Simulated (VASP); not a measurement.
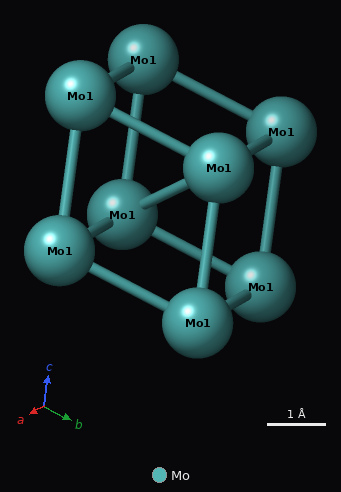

**Figure 1.** The starting structure (ball-and-stick view of the cell of the calculation, seen slightly off an axis; atoms are numbered from 1 in the order of the input).

## Geometry relaxation, with input and output: Mo (part 1 of 3)

- system: Mo (Im-3m, 1 atom in the cell)
- method: Kohn-Sham DFT of a periodic cell, PBE, VASP PAW PBE potentials, recommended, no spin polarisation (VASP 6.6.1)

The structure derives from an entry of the Crystallography Open Database.

INCAR:
```
SYSTEM = Mo
PREC = Accurate ; ENCUT = 200
EDIFF = 1E-7 ; ISMEAR = 0
SIGMA = 0.1 ; LREAL = .False.
LASPH = .True. ; NELM = 60
ALGO = Normal ; ISIF = 3
LWAVE = .False. ; LCHARG = .False.
GGA = PE ; IBRION = 2
NSW = 80 ; EDIFFG = -0.002
```

KPOINTS:
```
Automatic mesh
0
Gamma
  18 18 18
  0 0 0
```

POSCAR:
```
Mo
1.0
   -1.5734150000      1.5734150000      1.5734150000
    1.5734150000     -1.5734150000      1.5734150000
    1.5734150000      1.5734150000     -1.5734150000
Mo
1
Direct
    0.0000000000      0.0000000000      0.0000000000
```

Machine: 1 thread of AMD EPYC (Zen 5), 176 GiB of memory available, shared host.

Launched with:
```bash
cat potpaw_PBE.64/Mo_sv/POTCAR > POTCAR
mpirun -np 1 vasp_std > vasp.out
```

OSZICAR:
```
N       E                     dE             d eps       ncg     rms          rms(c)
DAV:   1     0.240568538041E+02    0.24057E+02   -0.51034E+03  4984   0.652E+02
DAV:   2    -0.112051046612E+02   -0.35262E+02   -0.33915E+02  4716   0.182E+02
DAV:   3    -0.114754354696E+02   -0.27033E+00   -0.26934E+00  4947   0.144E+01
DAV:   4    -0.114757186319E+02   -0.28316E-03   -0.28315E-03  4697   0.524E-01
DAV:   5    -0.114757192292E+02   -0.59722E-06   -0.59731E-06  4951   0.226E-02    0.179E+01
DAV:   6    -0.107769032570E+02    0.69882E+00   -0.11954E+00  4623   0.129E+01    0.520E+00
DAV:   7    -0.106800619029E+02    0.96841E-01   -0.27801E-01  4964   0.593E+00    0.876E-01
DAV:   8    -0.106778725719E+02    0.21893E-02   -0.18279E-03  4466   0.514E-01    0.206E-01
DAV:   9    -0.106779740094E+02   -0.10144E-03   -0.68991E-05  4937   0.105E-01    0.565E-02
DAV:  10    -0.106779756903E+02   -0.16810E-05   -0.25668E-06  4641   0.184E-02    0.823E-03
DAV:  11    -0.106779747855E+02    0.90484E-06   -0.41923E-07  5001   0.738E-03    0.102E-03
DAV:  12    -0.106779739730E+02    0.81247E-06   -0.30472E-09  2460   0.563E-04    0.264E-05
DAV:  13    -0.106779739123E+02    0.60709E-07   -0.83352E-11  2286   0.101E-04
   1 F= -.10677974E+02 E0= -.10676757E+02  d E =-.106780E+02
       N       E                     dE             d eps       ncg     rms          rms(c)
DAV:   1    -0.162758906811E+03   -0.15208E+03   -0.40307E+03  4373   0.839E+02    0.647E+02
DAV:   2     0.199140804923E+01    0.16475E+03   -0.20121E+02  4669   0.242E+02    0.269E+02
DAV:   3     0.432302007069E+02    0.41239E+02   -0.13700E+02  4397   0.198E+02    0.887E+01
DAV:   4     0.417970918626E+02   -0.14331E+01   -0.33368E+00  4380   0.258E+01    0.320E+01
DAV:   5     0.412680267281E+02   -0.52907E+00   -0.25320E+00  4518   0.251E+01    0.100E+01
DAV:   6     0.412816688297E+02    0.13642E-01   -0.10402E-01  4533   0.465E+00    0.648E+00
DAV:   7     0.412827000097E+02    0.10312E-02   -0.98269E-04  4599   0.440E-01    0.882E-01
DAV:   8     0.412827399097E+02    0.39900E-04   -0.19412E-05  4525   0.645E-02    0.160E-01
DAV:   9     0.412827424806E+02    0.25709E-05   -0.87094E-07  4635   0.139E-02    0.947E-02
DAV:  10     0.412827444111E+02    0.19305E-05   -0.47946E-07  4510   0.992E-03    0.591E-03
DAV:  11     0.412827444519E+02    0.40833E-07   -0.43725E-09  2350   0.703E-04
   2 F= 0.41282744E+02 E0= 0.41283242E+02  d E =0.519607E+02
       N       E                     dE             d eps       ncg     rms          rms(c)
DAV:   1    -0.161624615924E+03   -0.20291E+03   -0.52476E+03  4296   0.806E+02    0.140E+02
DAV:   2    -0.303765433204E+02    0.13125E+03   -0.28830E+02  4392   0.170E+02    0.269E+02
DAV:   3    -0.174388214357E+02    0.12938E+02   -0.12385E+01  4885   0.371E+01    0.242E+02
DAV:   4    -0.121240222864E+02    0.53148E+01   -0.15406E+01  4580   0.411E+01    0.431E+01
DAV:   5    -0.110576998948E+02    0.10663E+01   -0.73835E+00  4827   0.306E+01    0.295E+01
DAV:   6    -0.110647055141E+02   -0.70056E-02   -0.15877E-01  4549   0.201E+00    0.129E+01
DAV:   7    -0.110545788499E+02    0.10127E-01   -0.20980E-02  4563   0.170E+00    0.157E+00
DAV:   8    -0.110534705371E+02    0.11083E-02   -0.17558E-02  4632   0.159E+00    0.136E+00
DAV:   9    -0.110533761150E+02    0.94422E-04   -0.19850E-04  4809   0.167E-01    0.352E-01
DAV:  10    -0.110533337283E+02    0.42387E-04   -0.70277E-05  4743   0.984E-02    0.875E-02
DAV:  11    -0.110533285964E+02    0.51319E-05   -0.14685E-05  4851   0.445E-02    0.268E-02
DAV:  12    -0.110533283684E+02    0.22806E-06   -0.14360E-07  3112   0.399E-03    0.246E-03
DAV:  13    -0.110533283367E+02    0.31617E-07   -0.43598E-09  2310   0.704E-04
   3 F= -.11053328E+02 E0= -.11052437E+02  d E =-.375354E+00
       N       E                     dE             d eps       ncg     rms          rms(c)
DAV:   1    -0.111052419036E+02   -0.51914E-01   -0.90402E-01  4512   0.133E+01    0.234E+00
DAV:   2    -0.110752156959E+02    0.30026E-01   -0.55852E-02  4473   0.294E+00    0.383E-01
DAV:   3    -0.110722154288E+02    0.30003E-02   -0.10934E-02  4643   0.129E+00    0.404E-01
DAV:   4    -0.110725269967E+02   -0.31157E-03   -0.17675E-04  4552   0.139E-01    0.954E-03
DAV:   5    -0.110725301359E+02   -0.31392E-05   -0.81686E-06  4781   0.344E-02    0.231E-03
DAV:   6    -0.110725291723E+02    0.96362E-06   -0.58821E-08  2897   0.231E-03    0.414E-04
DAV:   7    -0.110725292177E+02   -0.45463E-07   -0.25237E-09  2304   0.623E-04
   4 F= -.11072529E+02 E0= -.11071605E+02  d E =-.394555E+00
       N       E                     dE             d eps       ncg     rms          rms(c)
DAV:   1    -0.111051126673E+02   -0.32583E-01   -0.74344E-01  4506   0.121E+01    0.216E+00
DAV:   2    -0.110804790274E+02    0.24634E-01   -0.45657E-02  4476   0.267E+00    0.358E-01
DAV:   3    -0.110779978159E+02    0.24812E-02   -0.90412E-03  4622   0.118E+00    0.366E-01
DAV:   4    -0.110782609383E+02   -0.26312E-03   -0.14571E-04  4567   0.126E-01    0.881E-03
DAV:   5    -0.110782633568E+02   -0.24184E-05   -0.70948E-06  4733   0.323E-02    0.212E-03
DAV:   6    -0.110782624551E+02    0.90170E-06   -0.46846E-08  2856   0.209E-03    0.381E-04
DAV:   7    -0.110782624964E+02   -0.41296E-07   -0.21141E-09  2238   0.573E-04
   5 F= -.11078262E+02 E0= -.11077271E+02  d E =-.400289E+00
       N       E                     dE             d eps       ncg     rms          rms(c)
DAV:   1    -0.110789194892E+02   -0.65703E-03   -0.21496E-02  4515   0.207E+00    0.365E-01
DAV:   2    -0.110781953197E+02    0.72417E-03   -0.13331E-03  4488   0.455E-01    0.618E-02
DAV:   3    -0.110781297303E+02    0.65589E-04   -0.25804E-04  4608   0.199E-01    0.601E-02
DAV:   4    -0.110781462962E+02   -0.16566E-04   -0.44942E-06  4567   0.220E-02    0.255E-03
DAV:   5    -0.110781462659E+02    0.30291E-07   -0.11215E-07  3015   0.405E-03
   6 F= -.11078146E+02 E0= -.11077140E+02  d E =-.400172E+00
       N       E                     dE             d eps       ncg     rms          rms(c)
DAV:   1    -0.111037898879E+02   -0.25644E-01   -0.83216E-01  4509   0.129E+01    0.218E+00
DAV:   2    -0.110762309098E+02    0.27559E-01   -0.53016E-02  4485   0.284E+00    0.381E-01
DAV:   3    -0.110735794444E+02    0.26515E-02   -0.97681E-03  4637   0.122E+00    0.352E-01
DAV:   4    -0.110737443778E+02   -0.16493E-03   -0.19187E-04  4570   0.142E-01    0.341E-02
DAV:   5    -0.110737483590E+02   -0.39812E-05   -0.22222E-06  4683   0.158E-02    0.391E-03
DAV:   6    -0.110737494368E+02   -0.10778E-05   -0.23530E-08  2784   0.193E-03    0.905E-04
DAV:   7    -0.110737495420E+02   -0.10520E-06   -0.15379E-09  2256   0.456E-04    0.550E-05
DAV:   8    -0.110737494865E+02    0.55528E-07   -0.12873E-10  2157   0.127E-04
   7 F= -.11073749E+02 E0= -.11072819E+02  d E =0.439678E-02
       N       E                     dE             d eps       ncg     rms          rms(c)
DAV:   1    -0.111003242504E+02   -0.26575E-01   -0.61088E-01  4506   0.110E+01    0.196E+00
DAV:   2    -0.110800732717E+02    0.20251E-01   -0.37551E-02  4476   0.242E+00    0.325E-01
DAV:   3    -0.110780421933E+02    0.20311E-02   -0.74207E-03  4622   0.107E+00    0.331E-01
DAV:   4    -0.110782640532E+02   -0.22186E-03   -0.12039E-04  4567   0.114E-01    0.803E-03
DAV:   5    -0.110782659313E+02   -0.18781E-05   -0.55329E-06  4722   0.285E-02    0.192E-03
DAV:   6    -0.110782651417E+02    0.78963E-06   -0.33867E-08  2777   0.176E-03    0.368E-04
DAV:   7    -0.110782651746E+02   -0.32967E-07   -0.16700E-09  2220   0.509E-04
   8 F= -.11078265E+02 E0= -.11077272E+02  d E =-.118909E-03
```

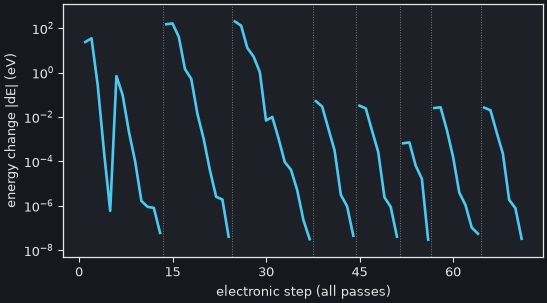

**Figure 2.** Convergence of the self-consistent field: energy change |dE| against the electronic step. Each stretch between dotted lines is the SCF of one geometry step of a relaxation. The 8 ionic steps take 5 to 13 electronic steps each. The density is held fixed in the first few steps, and dE rises again when its update begins.

Parts of OUTCAR:
```
SYSTEM = Mo
   PREC = Accurate
   ENCUT = 200
   EDIFF = 1E-7
   ISMEAR = 0
   LREAL = .False.
   LASPH = .True.
   NELM = 60
   ISIF = 3
   GGA = PE
   IBRION = 2
   NSW = 80
   EDIFFG = -0.002

 ion  position               nearest neighbor table
   1  0.000  0.000  0.000-

  LATTYP: Found a body centered cubic cell.
 ALAT       =     3.1468300000

  Lattice vectors:

 A1 = (  -1.5734150000,   1.5734150000,   1.5734150000)
 A2 = (   1.5734150000,  -1.5734150000,   1.5734150000)
 A3 = (   1.5734150000,   1.5734150000,  -1.5734150000)

Analysis of symmetry for initial positions (statically):
=====================================================================
 Subroutine PRICEL returns:
 Original cell was already a primitive cell.

 Routine SETGRP: Setting up the symmetry group for a
 body centered cubic supercell.

 Subroutine GETGRP returns: Found 48 space group operations
 (whereof 48 operations were pure point group operations)
 out of a pool of 48 trial point group operations.

The static configuration has the point symmetry O_h .

Analysis of symmetry for dynamics (positions and initial velocities):
=====================================================================
 Subroutine PRICEL returns:
 Original cell was already a primitive cell.

 Routine SETGRP: Setting up the symmetry group for a
 body centered cubic supercell.

 Subroutine GETGRP returns: Found 48 space group operations
 (whereof 48 operations were pure point group operations)
 out of a pool of 48 trial point group operations.

The dynamic configuration has the point symmetry O_h .

 Subroutine INISYM returns: Found 48 space group operations
 (whereof 48 operations are pure point group operations),
 and found     1 'primitive' translations

----------------------------------------------------------------------------------------

                                     Primitive cell

  volume of cell :      15.5808

  direct lattice vectors                    reciprocal lattice vectors
    -1.573415000  1.573415000  1.573415000     0.000000000  0.317780115  0.317780115
     1.573415000 -1.573415000  1.573415000     0.317780115  0.000000000  0.317780115
     1.573415000  1.573415000 -1.573415000     0.317780115  0.317780115  0.000000000

  length of vectors
     2.725234721  2.725234721  2.725234721     0.449408949  0.449408949  0.449408949

  position of ions in fractional coordinates (direct lattice)
     0.000000000  0.000000000  0.000000000

  ion indices of the primitive-cell ions
   primitive index   ion index
                 1           1

----------------------------------------------------------------------------------------

 KPOINTS: Automatic mesh

Automatic generation of k-mesh.
 Grid dimensions read from file:
 generate k-points for:   18   18   18

 Generating k-lattice:

  Cartesian coordinates                     Fractional coordinates (reciprocal lattice)
     0.000000000  0.017654451  0.017654451     0.055555556  0.000000000  0.000000000
     0.017654451  0.000000000  0.017654451     0.000000000  0.055555556  0.000000000
     0.017654451  0.017654451  0.000000000     0.000000000  0.000000000  0.055555556

  Length of vectors
     0.024967164  0.024967164  0.024967164

  Shift w.r.t. Gamma in fractional coordinates (k-lattice)
     0.000000000  0.000000000  0.000000000

 Subroutine IBZKPT returns following result:
 ===========================================

 Found    195 irreducible k-points:

 Following reciprocal coordinates:
            Coordinates               Weight
  0.000000  0.000000  0.000000      1.000000
  0.055556  0.000000  0.000000     12.000000
  0.111111  0.000000  0.000000     12.000000
  0.166667  0.000000  0.000000     12.000000
  0.222222  0.000000  0.000000     12.000000
  0.277778  0.000000  0.000000     12.000000
  0.333333  0.000000  0.000000     12.000000
  0.388889  0.000000  0.000000     12.000000
  0.444444  0.000000  0.000000     12.000000
  0.500000  0.000000  0.000000      6.000000
  0.055556  0.055556  0.000000     24.000000
  0.111111  0.055556  0.000000     48.000000
  0.166667  0.055556  0.000000     48.000000
  0.222222  0.055556  0.000000     48.000000
  0.277778  0.055556 -0.000000     48.000000
  0.333333  0.055556 -0.000000     48.000000
  0.388889  0.055556  0.000000     48.000000
  0.444444  0.055556  0.000000     48.000000
  0.111111  0.111111  0.000000     24.000000
  0.166667  0.111111  0.000000     48.000000
  0.222222  0.111111 -0.000000     48.000000
  0.277778  0.111111 -0.000000     48.000000
  0.333333  0.111111 -0.000000     48.000000
  0.388889  0.111111  0.000000     48.000000
 [... further k-points ...]
   k-points           NKPTS =    195   k-points in BZ     NKDIM =    195   number of bands    NBANDS=     11
   number of dos      NEDOS =    301   number of ions     NIONS =      1
   total plane-waves  NPLWV =   2744
   dimension x,y,z NGX =    14 NGY =   14 NGZ =   14
   dimension x,y,z NGXF=    28 NGYF=   28 NGZF=   28
   ions per type =               1
   NGX,Y,Z   is equivalent  to a cutoff of   8.54,  8.54,  8.54 a.u.
   NGXF,Y,Z  is equivalent  to a cutoff of  17.08, 17.08, 17.08 a.u.
 SYSTEM =  Mo
   PREC   = accura    normal or accurate (medium, high low for compatibility)
   ISTART =      0    job   : 0-new  1-cont  2-samecut
   ICHARG =      2    charge: 1-file 2-atom 10-const
   ISPIN  =      1    spin polarized calculation?
   LNONCOLLINEAR =      F non collinear calculations
   LSORBIT =      F    spin-orbit coupling
   LASPH  =      T    aspherical Exc in radial PAW
   ENCUT  =  200.0 eV  14.70 Ry    3.83 a.u.   3.14  3.14  3.14*2*pi/ulx,y,z
   NELM   =     60;   NELMIN=  2; NELMDL= -5     # of ELM steps
   EDIFF  = 0.1E-06   stopping-criterion for ELM
   LREAL  =      F    real-space projection
   EDIFFG = -.2E-02   stopping-criterion for IOM
   NSW    =     80    number of steps for IOM
   IBRION =      2    ionic relax: 0-MD 1-quasi-New 2-CG
   NFREE  =      1    steps in history (QN), initial steepest desc. (CG)
   ISIF   =      3    stress and relaxation
   ISYM   =      2    0-nonsym 1-usesym 2-fastsym
   POTIM  = 0.5000    time-step for ionic-motion
   TEBEG  =    0.0;   TEEND  =   0.0 temperature during run
   PSTRESS=    0.0 pullay stress
   NELECT =      14.0000    total number of electrons
   NUPDOWN=      -1.0000    fix difference up-down
   EMIN   =  10.00;   EMAX   =-10.00  energy-range for DOS
   EFERMI =   0.00;   METHOD = LEGACY
   ISMEAR =     0;   SIGMA  =   0.10  broadening in eV -4-tet -1-fermi 0-gaus
   EFERMI_NEDOS =   21; number of points for ismear=-14 and -15
   IALGO  =     38    algorithm
   IMIX   =      4    mixing-type and parameters
     AMIX     =   0.40;   BMIX     =  1.00
     AMIX_MAG =   1.60;   BMIX_MAG =  1.00
  volume/ion in A,a.u.               =      15.58       105.14
  Fermi-wavevector in a.u.,A,eV,Ry     =   1.579747  2.985289 33.954710  2.495601
  Thomas-Fermi vector in A             =   2.680079
   LORBIT       =      0    0 simple, 1 ext, 2 COOP (PROOUT), +10 PAW based schemes
   GGA     = PE    functional components
   LHFCALC =     F    Hartree Fock is set to
   AEXX    =    0.0000 exact exchange contribution
   IVDW    =     0    specifies the selected vdW correction
   LEPSILON=     F    determine dielectric tensor
   LRPA    =     F    only Hartree local field effects (RPA)
 conjugate gradient relaxation of ions
 non-spin polarized calculation
 Gauss-broadening in eV      SIGMA  =   0.10
  energy-cutoff  :      200.00
  volume of cell :       15.58
 maximum number of plane-waves:       116
 NGX is ok and might be reduce to    14
   NGX =  7   NGY =  7   NGZ =  7

--------------------------------------- Ionic step        1  -------------------------------------------

 number of electron      13.9999984 magnetization

 Free energy of the ion-electron system (eV)
  ---------------------------------------------------
  ext. energy  EPLUGINS =         0.00000000
  ---------------------------------------------------
  free energy    TOTEN  =       -10.67797391 eV

  energy without entropy =      -10.67554101  energy(sigma->0) =      -10.67675746

------------------------ aborting loop because EDIFF is reached ----------------------------------------

  FORCE on cell =-STRESS in cart. coord.  units (eV):
  Direction    XX          YY          ZZ          XY          YZ          ZX
  --------------------------------------------------------------------------------------
  -------------------------------------------------------------------------------------
  Total       -7.3048607     -7.3048607     -7.3048607      0.0000000      0.0000000     -0.0000000
  in kB     -751.1603791   -751.1603791   -751.1603791      0.0000000      0.0000000     -0.0000000
  external PRESSURE =    -751.1603791 kB  Pullay stress =       0.0000000 kB

 VOLUME and BASIS-vectors are now :
 -----------------------------------------------------------------------------
  energy-cutoff  :      200.00
  volume of cell :       15.58
      direct lattice vectors                 reciprocal lattice vectors
    -1.573415000  1.573415000  1.573415000     0.000000000  0.317780115  0.317780115
     1.573415000 -1.573415000  1.573415000     0.317780115  0.000000000  0.317780115
     1.573415000  1.573415000 -1.573415000     0.317780115  0.317780115  0.000000000

 POSITION                                       TOTAL-FORCE (eV/Angst)
 -----------------------------------------------------------------------------------
      0.00000      0.00000      0.00000        -0.000000      0.000000      0.000000
 -----------------------------------------------------------------------------------
    total drift:                               -0.000000     -0.000000      0.000000

  FREE ENERGIE OF THE ION-ELECTRON SYSTEM (eV)
  ---------------------------------------------------
  free  energy   TOTEN  =       -10.6779739123 eV

  energy  without entropy=      -10.6755410087  energy(sigma->0) =      -10.67675746

--------------------------------------- Ionic step        2  -------------------------------------------

 number of electron      14.0000001 magnetization

------------------------ aborting loop because EDIFF is reached ----------------------------------------
```

Time and hardware: the PBE cell relaxation behind this needed 37 s on one MPI rank of AMD EPYC 9R45 (Zen 5). The machine was shared, so the time is rough.
